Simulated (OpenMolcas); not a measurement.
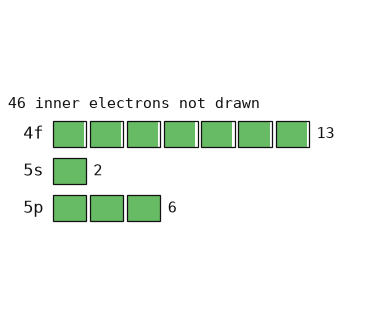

Figure 1. The outer shells of the leading configuration of the lowest level: a box for each of the 2l + 1 orbitals, shaded by the share of the shell that is filled, with the electron count at the right.

## Multiconfigurational calculation, with input and output: Tm²⁺

System: Tm²⁺, among 6 point charges of −2 e at 2.75 Å, octahedron (Oh), whose field is part of the energies.
Method: state-averaged SS-CASPT2, IPEA shift 0.25, imaginary shift 0.1 hartree, closed shells 5s 5p correlated, active space 13 electrons in the shell 4f, basis ANO-RCC-VDZP, DKH2 scalar Hamiltonian, spin-orbit coupling by RASSI with atomic mean-field integrals (OpenMolcas).

**Input file**
```
&GATEWAY
Coord
1

Tm 0.0 0.0 0.0
Basis=ANO-RCC-VDZP
Group=XYZ
NoMove
AngMom=0.0 0.0 0.0
AMFI
XField
3 Angstrom 0
2.750000 0.000000 0.000000 -2.000000
0.000000 2.750000 0.000000 -2.000000
0.000000 0.000000 2.750000 -2.000000
&SEWARD
&RASSCF
FileOrb=start.orb
Symmetry=2
Spin=2
nActEl=13 0 0
Inactive=15 12
Ras2=0 7
CIRoot=7 7 1
SDav=7
CIMx=300
Iter=120 100
PrWF=0.3
OrbListing=Nothing
MaxOrb=0
>>> COPY $Project.JobIph JOB001
&RASSI
NrOfJobIphs=1 7
1 2 3 4 5 6 7
IphNames
JOB001
EJob
SpinOrbit
DIPRint=1.0
SOCoupling=1000.0
Subsets=2
Property=9
'ANGMOM' 1 'ANGMOM' 2 'ANGMOM' 3 'MLTPL  1' 1 'MLTPL  1' 2 'MLTPL  1' 3
'AMFI' 1 'AMFI' 2 'AMFI' 3
SOProperty=3
'ANGMOM' 1 'ANGMOM' 2 'ANGMOM' 3
>>> COPY JOB001 $Project.JobIph
&CASPT2
Multistate=7 1 2 3 4 5 6 7
NoMult
Frozen=14 9
IPEA=0.25
Imaginary=0.1
MaxIter=60
WThr=0.0 0.3 0.05
PrWF=0.5
NoMix
```

The file start.orb holds starting orbitals from an earlier step. A driver script formed the levels outside the program, from RASSI's spin-orbit matrix and the CASPT2 energies (for multi-state variants, the effective Hamiltonian), averaged over the components of each term or state. The log and the time are those of the CASPT2 step.

Command:
```bash
OMP_NUM_THREADS=1 MOLCAS_MEM=2252 MOLCAS_PROJECT=a pymolcas a.inp > a.log  # once for each step of the input, in one work folder
```

**Output (extracts)**
```
--- CASPT2 ---
Orbital specifications:
      -----------------------

      Symmetry species                           1   2
                                                ag  au
      Frozen orbitals                           14   9
      Inactive orbitals                          1   3
      Active orbitals                            0   7
      Secondary orbitals                        21  13
      Deleted orbitals                           0   0
      Number of basis functions                 36  32
Type of calculation                        SS-CASPT2
      Fock operator                              state-specific
      IPEA shift                                 0.25
      Real shift                                 0.00
      Imaginary shift                            0.10
      The input orbitals will be transformed to quasi-canonical
Reference energy:      -13558.7174595880
      E2 (Non-variational):      -1.0171430278
      Shift correction:          -0.0003265271
      E2 (Variational):          -1.0174695549
      Total energy:          -13559.7349291429
      Residual norm:              0.0000000536
      Reference weight:           0.86266
      Contributions to the CASPT2 correlation energy
      Active & Virtual Only:         -0.5628661823
      One Inactive Excited:          -0.3093144287
      Two Inactive Excited:          -0.1449624169
Reference energy:      -13558.7174595880
      E2 (Non-variational):      -1.0170323193
      Shift correction:          -0.0003268907
      E2 (Variational):          -1.0173592100
      Total energy:          -13559.7348187980
      Residual norm:              0.0000000424
      Reference weight:           0.86271
      Contributions to the CASPT2 correlation energy
      Active & Virtual Only:         -0.5628241261
      One Inactive Excited:          -0.3092350844
      Two Inactive Excited:          -0.1449731089
::    CASPT2 Root  1     Total energy: -13559.73492914
::    CASPT2 Root  2     Total energy: -13559.73481880
::    CASPT2 Root  3     Total energy: -13559.73484820
::    CASPT2 Root  4     Total energy: -13559.73391391
::    CASPT2 Root  5     Total energy: -13559.73402485
::    CASPT2 Root  6     Total energy: -13559.73396684
::    CASPT2 Root  7     Total energy: -13559.73258132
```

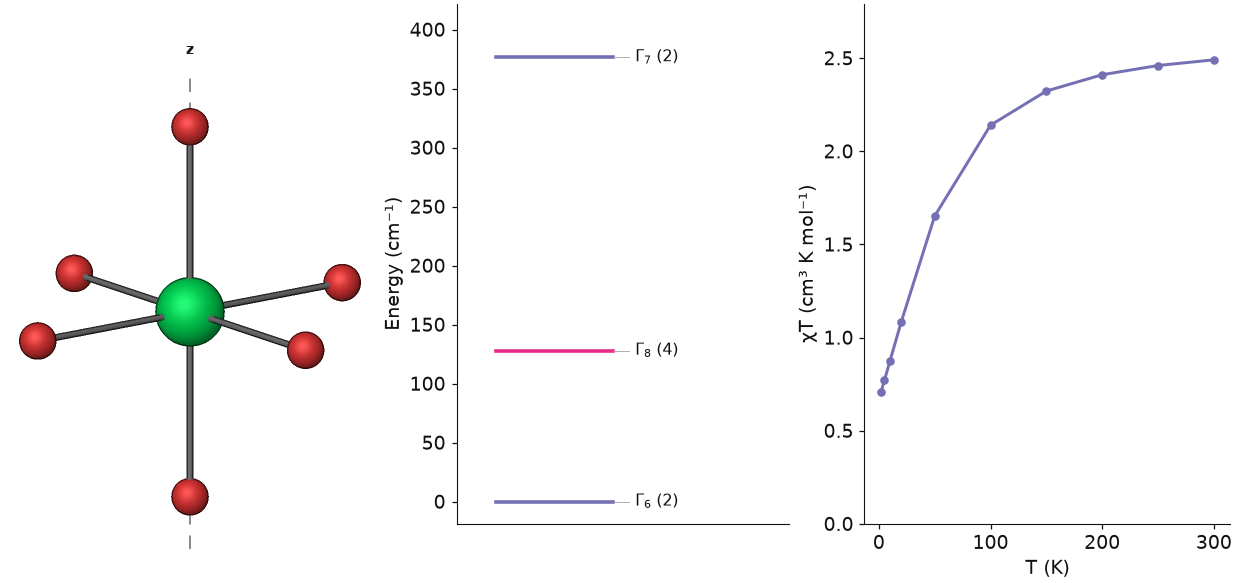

Figure 2. Tm²⁺ (4f¹³) among 6 point charges of −2 e at 2.75 Å, arranged as: octahedron (Oh), with its levels and susceptibility. Labels give the representation in O, Td, D4 or D3 as the site allows (double group for half-integer spin) where it could be assigned and, in brackets, the degeneracy; spin-free states, where drawn, share the zero of the spin-orbit levels. Powder susceptibility by Van Vleck's formula. The ground level is Γ₆, a Kramers doublet, 100 % from states of spin multiplicity 2, effective J = 3.50, with |mJ| = 1/2 the largest share (58 %). Its principal g values are 2.67, 2.67 and 2.67, isotropic. The next level lies at 128 cm⁻¹ (Γ₈). The lowest J multiplet spreads over 376 cm⁻¹. χT is 0.709 cm³ K mol⁻¹ at 2 K and 2.49 at 300 K, an effective moment of 4.46 μB.

**Key numbers**

```tsv
quantity	value
outcome	converged
energy of the lowest spin-free term	−13559.73487 hartree
energy of the lowest spin-orbit level	−13559.75214 hartree
CASPT2 correlation energy	−1.0174 hartree
largest spread among components of a term	24.3 cm⁻¹
lowest reference weight	0.863
hardware	1 CPU thread, shared host
wall time	1.5 s
```

**Remarks**

Limits: point charges have no covalency.
